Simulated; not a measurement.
**AlNi2: vacancy-rich cells**

Aim: for AlNi2, follow energy, volume and gap as vacancies are made.

Method: DFT PBE, scalar-relativistic, plane waves, PAW.

## 1. The starting structure

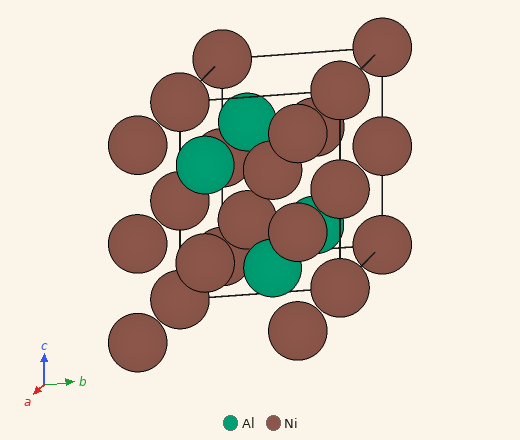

Start, viewed slightly off an axis; aluminium teal, nickel brown. 2×1×1 cells are drawn. Atoms on the faces are drawn again on the opposite ones.

Structure file:

```cif
data_structure
_symmetry_space_group_name_H-M 'P 1'
_symmetry_Int_Tables_number 1
_cell_length_a 4.0242
_cell_length_b 4.0242
_cell_length_c 4.9709
_cell_angle_alpha 90.000
_cell_angle_beta 90.000
_cell_angle_gamma 120.000
_cell_volume 69.72
loop_
_atom_site_label
_atom_site_type_symbol
_atom_site_fract_x
_atom_site_fract_y
_atom_site_fract_z
_atom_site_occupancy
Al1 Al 0.33333 0.66667 0.19316 1
Al2 Al 0.66667 0.33333 0.80684 1
Ni1 Ni 0.33333 0.66667 0.68907 1
Ni2 Ni 0.66667 0.33333 0.31093 1
Ni3 Ni 0.00000 0.00000 0.50000 1
Ni4 Ni 0.00000 0.00000 0.00000 1
```

It goes back to an entry of the Materials Project, which need not be the stable form.

It is the result of an earlier relaxation at this level (volume 11.62 Å³/atom; gap on the mesh: none (metal)).

Reference energy of this cell: -24436.8581 eV (6 atoms, 12×12×8 mesh, zero smearing).

## 2. Next cell: 1 of 6 Al atoms taken out at random

From a supercell with 6 Al sites, 1 are emptied at random; the cell stays neutral and all atoms are shaken by 0.02 Å.

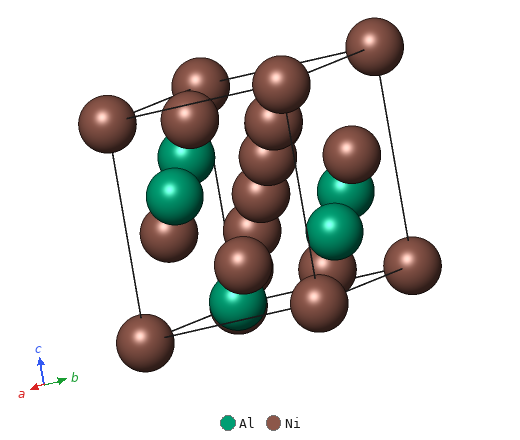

The cell before any run, seen slightly off an axis (aluminium teal, nickel brown). One cell is drawn; atoms on the faces stand again on the opposite ones.

## 3. Relaxation without symmetry, coarse mesh

A cheap relaxation: coarse mesh, no symmetry, loose thresholds.

The input, input.yaml:

```yaml
crystal:
  lattice:
    - [2.0121188239, -3.4850920338, 4.970873469]
    - [2.0121188239, 3.4850920338, 4.970873469]
    - [-4.0242376477, 0.0, 4.970873469]
  atoms:
    - { symbol: Al, position: [0.7268984063, 0.3999114835, 0.0633814892] }
    - { symbol: Al, position: [0.0629532739, 0.7364070275, 0.3938210438] }
    - { symbol: Al, position: [0.3952799595, 0.0703284339, 0.7263197498] }
    - { symbol: Al, position: [0.6092722223, 0.9371531939, 0.2669785269] }
    - { symbol: Al, position: [0.9364309005, 0.2673482806, 0.6050591259] }
    - { symbol: Ni, position: [0.89998698, 0.5601491447, 0.2314933373] }
    - { symbol: Ni, position: [0.2318510407, 0.8981870778, 0.5601884667] }
    - { symbol: Ni, position: [0.5681683972, 0.2215731014, 0.9003942999] }
    - { symbol: Ni, position: [0.1070367984, 0.4259865164, 0.768340567] }
    - { symbol: Ni, position: [0.4446140038, 0.770827364, 0.0954135684] }
    - { symbol: Ni, position: [0.7691026565, 0.1077880284, 0.4361566526] }
    - { symbol: Ni, position: [0.4950874909, 0.5033836598, 0.4987442275] }
    - { symbol: Ni, position: [0.8366706819, 0.8309738597, 0.8292355431] }
    - { symbol: Ni, position: [0.1707702787, 0.160895836, 0.1626580608] }
    - { symbol: Ni, position: [0.6684579403, 0.6729030919, 0.6670109166] }
    - { symbol: Ni, position: [0.0024584323, 0.0007592539, 0.9949634348] }
    - { symbol: Ni, position: [0.3354035107, 0.3311469544, 0.3344490763] }
  symmetry: { detect: false }
basis:
  ecutwfc: 420
kpoints:
  mp_grid: { grid: [3, 3, 3], shift: [0.0, 0.0, 0.0] }
hamiltonian:
  xc: pbe
scf:
  occupations: { method: gaussian, width: 0.1 }
  lower_state_search: "off"
output:
  forces: true
  stress: true
  eigenvalues: true
relax:
  adjacent_minimum: "off"
  f_tol: 0.04
  max_steps: 50
  cell: { stress_tol: 0.3 }
```

The run is started by

```
$ dft run input.yaml --threads 4 --pin off --max-ram 9216MiB --backend cpu --events-out ev --progress --plain --runs-dir out
```

Standard output (excerpt; [...] marks lines left out):

```text
Warning: RAYON_NUM_THREADS=4 ignored (pool sized by the plan → 4); use --threads N
[...]
Pseudopotentials: kind: paw
Pseudopotential: Al, paw, valence charge 3, recommended cutoff 420 eV (normal), Al.paw
Pseudopotential: Ni, paw, valence charge 18, recommended cutoff 420 eV (normal), Ni.paw
Functional definition: PBE
[...]
Crystal: 17 atoms, lattice volume = 209.147 Å³
Basis set: ecut = 420 eV, 4115 PW (Γ), exchange–correlation on 90×90×90 points (8 copies of the dense FFT grid, shifted against one another)
Bands: 139, of which v1, the nominal top of the filled ones, is band 116 counted from 1 (115 counted from 0)
Symmetry: 1 space group operations
k-points: 14 of 27 (time reversal used)
[...]
relax step  17: F+E_penalty+E_count = -72771.42688451 eV  Δ(F+E_penalty+E_count) = +2.136e-3 eV  max|allowed force component| = 7.234e-2 eV/Å  Δτ_max = 0.0485 Å  P = -0.119 GPa  Ω = 199.008 Å³  energy of the carried Pulay correction = +3.661e-3 eV  (10 SCF iters, rejected (line search))
relax step  18: F+E_penalty+E_count = -72771.43016588 eV  Δ(F+E_penalty+E_count) = -1.145e-3 eV  max|allowed force component| = 1.386e-2 eV/Å  Δτ_max = 0.0235 Å  P = +0.059 GPa  Ω = 198.842 Å³  energy of the carried Pulay correction = +3.723e-3 eV  (8 SCF iters, accepted)
[...]
SCF iter   1: F=—  HF=-72771.426603 eV  |F-HF|=—  |Δ(HF+E_count)|=         —  Δρ=6.73e-5  dr2=1.48e-6  ethr=1.73e-7  ⟨swp⟩=3.0  Hψ=12289  notcnv=0
```

(Part 1 of 3 ends here.)

Wall times with 17 atoms in the input, where recorded: PBE single point, 38 s; PBE cell relaxation, 94 s. They ran on 4 threads of AMD EPYC 9R45 (Zen 5). Each time covers all that its run computed. The hosts were shared, and the program was a development build.
